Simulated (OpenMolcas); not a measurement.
**Mn⁴⁺: multiconfigurational calculation**

System: Mn⁴⁺, among 6 point charges of −2 e at 2.14 Å, octahedron (Oh), whose field is part of the energies.
Method: state-averaged CASSCF, active space 3 electrons in the shell 3d, basis ANO-RCC-VTZP, DKH2 scalar Hamiltonian, spin-orbit coupling by RASSI with atomic mean-field integrals (OpenMolcas).

## Input file
```
&GATEWAY
Coord
1

Mn 0.0 0.0 0.0
Basis=ANO-RCC-VTZP
Group=XYZ
NoMove
AngMom=0.0 0.0 0.0
AMFI
XField
3 Angstrom 0
2.140000 0.000000 0.000000 -2.000000
0.000000 2.140000 0.000000 -2.000000
0.000000 0.000000 2.140000 -2.000000
&SEWARD
&RASSCF
FileOrb=start.orb
Symmetry=1
Spin=4
nActEl=3 0 0
Inactive=3 6
Ras2=5 0
CIRoot=10 10 1
SDav=10
CIMx=300
Iter=120 100
PrWF=0.3
OrbListing=Nothing
MaxOrb=0
>>> COPY $Project.JobIph JOB001
&RASSCF
FileOrb=start.orb
Symmetry=1
Spin=2
nActEl=3 0 0
Inactive=3 6
Ras2=5 0
CIRoot=40 40 1
SDav=40
CIMx=300
Iter=120 100
PrWF=0.3
OrbListing=Nothing
MaxOrb=0
>>> COPY $Project.JobIph JOB002
&RASSI
NrOfJobIphs=2 10 40
1 2 3 4 5 6 7 8 9 10
1 2 3 4 5 6 7 8 9 10 11 12 13 14 15 16 17 18 19 20 21 22 23 24 25 26 27
28 29 30 31 32 33 34 35 36 37 38 39 40
IphNames
JOB001
JOB002
EJob
SpinOrbit
DIPRint=1.0
SOCoupling=1000.0
Subsets=2
Property=9
'ANGMOM' 1 'ANGMOM' 2 'ANGMOM' 3 'MLTPL  1' 1 'MLTPL  1' 2 'MLTPL  1' 3
'AMFI' 1 'AMFI' 2 'AMFI' 3
SOProperty=3
'ANGMOM' 1 'ANGMOM' 2 'ANGMOM' 3
```

The file start.orb holds starting orbitals from an earlier step. A driver script formed the levels outside the program, from RASSI's spin-orbit matrix and the active-space energies, averaged over the components of each term or state.

Hardware: 1 thread of Arm Neoverse V2, 24 GiB of memory available, shared host.

Command:
```bash
OMP_NUM_THREADS=1 MOLCAS_MEM=1689 MOLCAS_PROJECT=a pymolcas a.inp > a.log  # once for each step of the input, in one work folder
```

## The program's output (extracts)
```
--- SEWARD ---
Basis set label: MN.ANO-RCC...6S5P3D2F1G.

      Electronic valence basis set:
      ------------------
      Associated Effective Charge  25.000000 au
      Associated Actual Charge     25.000000 au
      Nuclear Model: Point charge

      Shell  nPrim  nBasis  Cartesian Spherical Contaminant
         s      21       6        X
         p      15       5        X
         d      10       3                 X
         f       6       2                 X
         g       4       1                 X
                  Relativistic Douglas-Kroll-Hess integrals:
                    - DKH order of Hamiltonian: 2
                    - DKH order of Properties : 0
                  Atomic mean-field integrals
--- RASSCF ---
Wave function specifications:
      -----------------------------

      Number of closed shell electrons          18
      Number of electrons in active shells       3
      Max number of holes in RAS1 space          0
      Max nr of electrons in RAS3 space          0
      Number of inactive orbitals                9
      Number of active orbitals                  5
      Number of secondary orbitals              45
      Spin quantum number                      1.5
      State symmetry                             1
Orbital specifications:
      -----------------------

      Symmetry species                           1   2
                                                ag  au
      Frozen orbitals                            0   0
      Inactive orbitals                          3   6
      Active orbitals                            5   0
      RAS1 orbitals                              0   0
      RAS2 orbitals                              5   0
      RAS3 orbitals                              0   0
      Secondary orbitals                        22  23
      Deleted orbitals                           0   0
      Number of basis functions                 30  29
      Number of CSFs                            10
      Number of root(s) required                10
      Iter CI   SX   CI       RASSCF       Energy    max ROT     max BLB   max BLB  Level Ln srch  Step   QN
          iter iter root      energy       change     param      element    value   shift minimum  type update
 Nr of preliminary CI iterations:   1
      Total energies have been shifted. Add                -1000.00 au
        1   1    9    0  -164.98509908    0.00E+00   2.32E-01*   5  11 2 -5.90E-01*  0.00   0.00    SX    NO
        2   1   10    0  -165.37798854   -3.93E-01* -3.01E-02    4  10 2  2.25E-01*  0.00   0.00    SX    NO
        3   1    9    0  -165.39876530   -2.08E-02*  2.10E-02    6  12 2 -6.82E-02*  0.00   0.00    SX    NO
        4   1    9    0  -165.40207509   -3.31E-03* -1.08E-02    5  11 2  3.32E-02*  0.00   0.00    SX    NO
        5   1    9    0  -165.40268417   -6.09E-04*  3.99E-03    6  12 2 -1.42E-02*  0.00   0.69    QN   YES
        6   1    7    0  -165.40284805   -1.64E-04* -2.57E-04    5  11 2 -3.10E-04*  0.00   1.02    QN   YES
        7   1    6    0  -165.40284824   -1.90E-07* -7.24E-05    5  18 1  7.70E-05   0.00   0.75    QN   YES
        8   1    4    0  -165.40284827   -2.81E-08* -2.07E-06    3  11 1 -7.68E-06   0.00   0.99    QN   YES
        9   1    3    0  -165.40284827   -4.02E-11   6.96E-07    8  21 1 -8.64E-07   0.00   0.89    QN   YES
      Convergence after  9 iterations
       10   1    3    0  -165.40284827   -5.91E-12   6.96E-07    6  12 2 -1.09E-07   0.00   0.89    QN   YES
      Natural orbitals and occupation numbers for root  1
      sym 1:   1.000000   1.000000   0.000000   1.000000   0.000000
      Natural orbitals and occupation numbers for root  2
      sym 1:   1.000000   0.922491   0.077509   0.077509   0.922491
      Natural orbitals and occupation numbers for root  3
      sym 1:   0.960624   0.039376   0.960624   1.000000   0.039376
::    RASSCF root number  1 Total energy:  -1165.44014407
::    RASSCF root number  2 Total energy:  -1165.43183374
::    RASSCF root number  3 Total energy:  -1165.43183374
::    RASSCF root number  4 Total energy:  -1165.43183374
::    RASSCF root number  5 Total energy:  -1165.42527369
::    RASSCF root number  6 Total energy:  -1165.42527369
::    RASSCF root number  7 Total energy:  -1165.42527369
::    RASSCF root number  8 Total energy:  -1165.33900546
::    RASSCF root number  9 Total energy:  -1165.33900546
::    RASSCF root number 10 Total energy:  -1165.33900546
--- RASSCF ---
Wave function specifications:
      -----------------------------

      Number of closed shell electrons          18
      Number of electrons in active shells       3
      Max number of holes in RAS1 space          0
      Max nr of electrons in RAS3 space          0
      Number of inactive orbitals                9
      Number of active orbitals                  5
      Number of secondary orbitals              45
      Spin quantum number                      0.5
      State symmetry                             1
Orbital specifications:
      -----------------------

      Symmetry species                           1   2
                                                ag  au
      Frozen orbitals                            0   0
      Inactive orbitals                          3   6
      Active orbitals                            5   0
      RAS1 orbitals                              0   0
      RAS2 orbitals                              5   0
      RAS3 orbitals                              0   0
      Secondary orbitals                        22  23
      Deleted orbitals                           0   0
      Number of basis functions                 30  29
      Number of CSFs                            40
      Number of root(s) required                40
      Iter CI   SX   CI       RASSCF       Energy    max ROT     max BLB   max BLB  Level Ln srch  Step   QN
          iter iter root      energy       change     param      element    value   shift minimum  type update
 Nr of preliminary CI iterations:   1
      Total energies have been shifted. Add                -1000.00 au
        1   1    7    0  -165.26979005    0.00E+00  -1.10E-02    6  14 1 -9.90E-03*  0.00   0.00    SX    NO
        2   1    9    0  -165.27050737   -7.17E-04*  3.70E-03    6  10 2 -1.27E-02*  0.00   0.00    SX    NO
        3   1    8    0  -165.27058736   -8.00E-05*  1.94E-03    6  10 2  4.43E-03*  0.00   0.00    SX    NO
        4   1    8    0  -165.27060345   -1.61E-05*  8.85E-04    6  10 2 -2.28E-03*  0.00   0.00    SX    NO
        5   1    7    0  -165.27060698   -3.53E-06* -2.85E-04    6  10 2  1.05E-03*  0.00   0.68    QN   YES
        6   1    4    0  -165.27060797   -9.93E-07*  1.62E-06    3  11 1  2.75E-06   0.00   1.00    QN   YES
        7   1    3    0  -165.27060797   -1.34E-11   2.53E-07    3  11 1  5.01E-07   0.00   0.99    QN   YES
      Convergence after  7 iterations
        8   1    3    0  -165.27060797    1.59E-12   2.53E-07    3  10 1  3.90E-08   0.00   0.99    QN   YES
      Natural orbitals and occupation numbers for root  1
      sym 1:   0.283888   0.862928   0.239276   0.749934   0.863974
      Natural orbitals and occupation numbers for root  2
      sym 1:   0.239276   0.788296   0.283888   0.901290   0.787251
      Natural orbitals and occupation numbers for root  3
      sym 1:   0.284331   0.731818   0.444937   0.759786   0.779128
::    RASSCF root number  1 Total energy:  -1165.34084188
::    RASSCF root number  2 Total energy:  -1165.34084188
::    RASSCF root number  3 Total energy:  -1165.34001231
::    RASSCF root number  4 Total energy:  -1165.34001231
::    RASSCF root number  5 Total energy:  -1165.34001231
::    RASSCF root number  6 Total energy:  -1165.33937443
::    RASSCF root number  7 Total energy:  -1165.33600842
::    RASSCF root number  8 Total energy:  -1165.33600842
::    RASSCF root number  9 Total energy:  -1165.33600842
::    RASSCF root number 10 Total energy:  -1165.31236974
::    RASSCF root number 11 Total energy:  -1165.31236974
::    RASSCF root number 12 Total energy:  -1165.31236974
::    RASSCF root number 13 Total energy:  -1165.31020695
::    RASSCF root number 14 Total energy:  -1165.31020695
::    RASSCF root number 15 Total energy:  -1165.31020695
::    RASSCF root number 16 Total energy:  -1165.30600829
::    RASSCF root number 17 Total energy:  -1165.30600829
::    RASSCF root number 18 Total energy:  -1165.30479529
::    RASSCF root number 19 Total energy:  -1165.30479529
::    RASSCF root number 20 Total energy:  -1165.30479529
::    RASSCF root number 21 Total energy:  -1165.30366114
::    RASSCF root number 22 Total energy:  -1165.30366114
::    RASSCF root number 23 Total energy:  -1165.30366114
::    RASSCF root number 24 Total energy:  -1165.29517704
::    RASSCF root number 25 Total energy:  -1165.29517704
::    RASSCF root number 26 Total energy:  -1165.29517704
::    RASSCF root number 27 Total energy:  -1165.29235434
::    RASSCF root number 28 Total energy:  -1165.29235434
::    RASSCF root number 29 Total energy:  -1165.21950970
::    RASSCF root number 30 Total energy:  -1165.21797821
--- RASSI ---
SPIN-FREE ENERGIES:
  (Shifted by EMIN (a.u.) =      -1165.4401440662)

 SF State       Relative EMIN(au)   Rel lowest level(eV)    D:o, cm**(-1)      L_eff

     1             0.0000000000        0.0000000000              0.0000         3.0
     2             0.0083103241        0.2261354391           1823.9053         3.0
     3             0.0083103241        0.2261354391           1823.9053         3.0
     4             0.0083103241        0.2261354391           1823.9053         3.0
     5             0.0148703789        0.4046436237           3263.6709         3.0
     6             0.0148703789        0.4046436237           3263.6709         3.0
     7             0.0148703789        0.4046436237           3263.6709         3.0
    11             0.0993021899        2.7021502446          21794.3115         4.0
    12             0.0993021899        2.7021502446          21794.3115         4.0
    13             0.1001317596        2.7247239857          21976.3810         4.0
    14             0.1001317596        2.7247239857          21976.3810         4.0
    15             0.1001317596        2.7247239857          21976.3810         4.0
    16             0.1007696368        2.7420815090          22116.3789         4.0
     8             0.1011386111        2.7521218112          22197.3594         1.0
     9             0.1011386111        2.7521218112          22197.3594         1.0
    10             0.1011386111        2.7521218112          22197.3594         1.0
    17             0.1041356498        2.8336753899          22855.1334         4.0
    18             0.1041356498        2.8336753899          22855.1334         4.0
    19             0.1041356498        2.8336753899          22855.1334         4.0
    20             0.1277743215        3.4769164136          28043.2221         3.9
    21             0.1277743215        3.4769164136          28043.2221         3.9
    22             0.1277743215        3.4769164136          28043.2221         3.9
    23             0.1299371113        3.5357689237          28517.8996         4.8
    24             0.1299371113        3.5357689237          28517.8996         4.8
    25             0.1299371113        3.5357689237          28517.8996         4.8
    26             0.1341357811        3.6500205484          29439.4011         4.6
    27             0.1341357811        3.6500205484          29439.4011         4.6
    28             0.1353487745        3.6830277796          29705.6224         4.3
    29             0.1353487745        3.6830277796          29705.6224         4.3
    30             0.1353487745        3.6830277796          29705.6224         4.3
    31             0.1364829216        3.7138894947          29954.5389         4.0
    32             0.1364829216        3.7138894947          29954.5389         4.0
    33             0.1364829216        3.7138894947          29954.5389         4.0
    34             0.1449670236        3.9447536734          31816.5841         2.5
    35             0.1449670236        3.9447536734          31816.5841         2.5
    36             0.1449670236        3.9447536734          31816.5841         2.5
    37             0.1477897217        4.0215632016          32436.0947         2.7
    38             0.1477897217        4.0215632016          32436.0947         2.7
    39             0.2206343686        6.0037670236          48423.6467         3.0
    40             0.2221658612        6.0454410606          48759.7705         3.0
Eigenvalues of complex Hamiltonian:
   -----------------------------------
  (Shifted by EMIN (a.u.) =      -1165.4401440662)

 SO State       Relative EMIN(au)   Rel lowest level(eV)    D:o, cm**(-1)     J-value

     1            -0.0008212052        0.0000000000              0.0000         2.3
     2            -0.0008212052        0.0000000000              0.0000         2.3
     3            -0.0008212052        0.0000000000              0.0000         2.3
     4            -0.0008212052        0.0000000000              0.0000         2.3
     5             0.0072667282        0.2200838782           1775.0962         2.4
     6             0.0072667282        0.2200838782           1775.0962         2.4
     7             0.0074436188        0.2248973191           1813.9192         2.1
     8             0.0074436188        0.2248973191           1813.9192         2.1
     9             0.0074436188        0.2248973191           1813.9192         2.3
    10             0.0074436188        0.2248973191           1813.9192         2.3
    11             0.0082834527        0.2477503639           1998.2414         2.6
    12             0.0082834527        0.2477503639           1998.2414         2.6
    13             0.0082834527        0.2477503639           1998.2414         3.0
    14             0.0082834527        0.2477503639           1998.2414         3.0
    15             0.0086189329        0.2568792437           2071.8708         2.9
    16             0.0086189329        0.2568792437           2071.8708         2.9
    17             0.0135621786        0.3913918111           3156.7878         2.4
    18             0.0135621786        0.3913918111           3156.7878         2.4
    19             0.0144430662        0.4153619859           3350.1203         3.2
    20             0.0144430662        0.4153619859           3350.1203         3.2
    21             0.0144430662        0.4153619859           3350.1203         2.8
    22             0.0144430662        0.4153619859           3350.1203         2.8
    23             0.0162761847        0.4652436808           3752.4433         2.7
    24             0.0162761847        0.4652436808           3752.4433         2.8
    25             0.0162761847        0.4652436808           3752.4433         3.8
    26             0.0162761847        0.4652436808           3752.4433         3.9
    27             0.0173249981        0.4937833474           3982.6313         3.5
    28             0.0173249981        0.4937833474           3982.6313         3.5
    29             0.0982396794        2.6955839933          21741.3511         2.7
    30             0.0982396794        2.6955839933          21741.3511         2.7
    31             0.0982396794        2.6955839933          21741.3511         3.1
    32             0.0982396794        2.6955839933          21741.3511         3.1
    33             0.0988612420        2.7124975739          21877.7684         2.5
    34             0.0988612420        2.7124975739          21877.7684         2.5
    35             0.0994352131        2.7281161212          22003.7404         1.1
    36             0.0994352131        2.7281161212          22003.7404         1.1
    37             0.0999118837        2.7410869886          22108.3575         1.7
    38             0.0999118837        2.7410869886          22108.3575         1.5
    39             0.0999118837        2.7410869886          22108.3575         1.6
    40             0.0999118837        2.7410869886          22108.3575         1.6
    41             0.1008960137        2.7678665319          22324.3491         3.8
Weights of the five most important spin-orbit-free states for each spin-orbit state.

 SO State  Total energy (au)           Spin-free states, spin, and weights
 -------------------------------------------------------------------------------------------------------
    1        -0.000821       1 1.5  0.9163    3 1.5  0.0401    4 1.5  0.0313    2 1.5  0.0100    5 1.5  0.0006
    2        -0.000821       1 1.5  0.9163    2 1.5  0.0465    4 1.5  0.0222    3 1.5  0.0127    7 1.5  0.0006
    3        -0.000821       1 1.5  0.9163    2 1.5  0.0337    3 1.5  0.0319    4 1.5  0.0158    7 1.5  0.0006
    4        -0.000821       1 1.5  0.9163    4 1.5  0.0392    3 1.5  0.0239    2 1.5  0.0183    5 1.5  0.0006
    5         0.007267       4 1.5  0.3227    2 1.5  0.3227    3 1.5  0.3227    6 1.5  0.0105    5 1.5  0.0105
    6         0.007267       4 1.5  0.3227    3 1.5  0.3227    2 1.5  0.3227    6 1.5  0.0105    7 1.5  0.0105
    7         0.007444       4 1.5  0.4861    2 1.5  0.1861    3 1.5  0.1343    7 1.5  0.0800    6 1.5  0.0781
    8         0.007444       4 1.5  0.4844    2 1.5  0.1677    3 1.5  0.1544    7 1.5  0.0831    6 1.5  0.0755
    9         0.007444       3 1.5  0.4032    2 1.5  0.3509    5 1.5  0.1026    4 1.5  0.0524    6 1.5  0.0333
   10         0.007444       3 1.5  0.3834    2 1.5  0.3707    5 1.5  0.1025    4 1.5  0.0524    6 1.5  0.0364
   11         0.008283       4 1.5  0.5149    2 1.5  0.2012    3 1.5  0.1788    1 1.5  0.0557    7 1.5  0.0235
   12         0.008283       4 1.5  0.5122    2 1.5  0.1968    3 1.5  0.1859    1 1.5  0.0557    7 1.5  0.0249
```

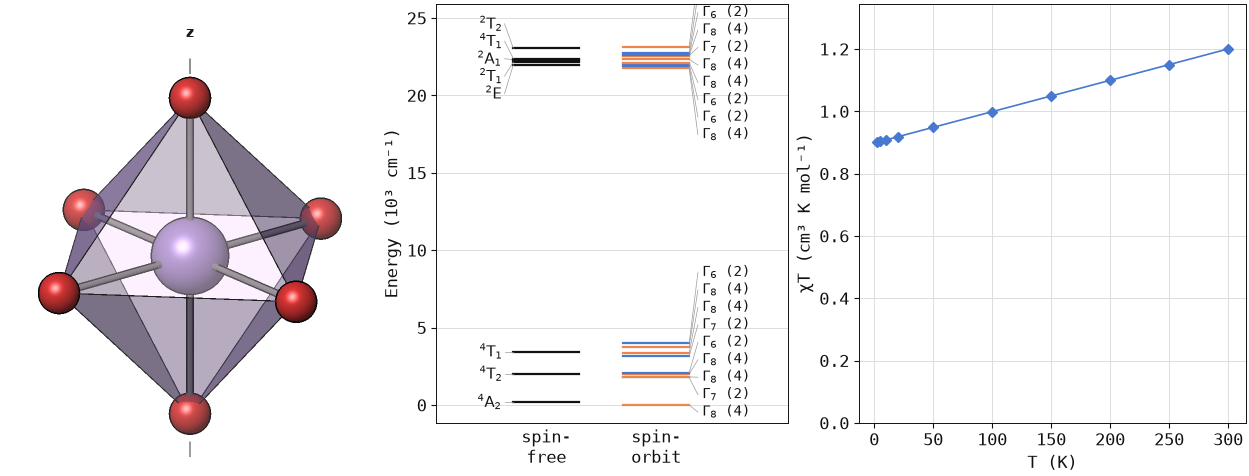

Figure 1. Mn⁴⁺ (3d³) among 6 point charges of −2 e at 2.14 Å, arranged as: octahedron (Oh), with its levels and susceptibility. Labels give the representation in O, Td, D4 or D3 as the site allows (double group for half-integer spin) where it could be assigned and, in brackets, the degeneracy; spin-free states, where drawn, share the zero of the spin-orbit levels. Powder susceptibility by Van Vleck's formula. The ground level is Γ₈, 4-fold degenerate, 100 % from states of spin multiplicity 4. The next level lies at 1,780 cm⁻¹ (Γ₇). The lowest spin-free state is ⁴A₂, from the free-ion F term; of the same spin there follow at 1,820 cm⁻¹ (⁴T₂), 3,260 cm⁻¹ (⁴T₁) and 22,200 cm⁻¹ (⁴T₁) above it. A ligand-field fit to the spin-free states gives |10Dq| = 1,880 cm⁻¹, B = 1,330 and C = 5,000 cm⁻¹ (rms misfit 40 cm⁻¹). χT is 0.900 cm³ K mol⁻¹ at 2 K and 1.20 at 300 K, an effective moment of 3.10 μB.

## Key numbers

- outcome: converged
- energy of the lowest spin-free term: −1165.44014 hartree
- energy of the lowest spin-orbit level: −1165.44097 hartree
- largest spread among components of a term: 0.0 cm⁻¹
- wall time: 9 s

## Notes

Without dynamic correlation the splittings between terms come out too large, often by 20 to 50 %. Caveats: point charges lack covalency, field too small at true ligand charges.
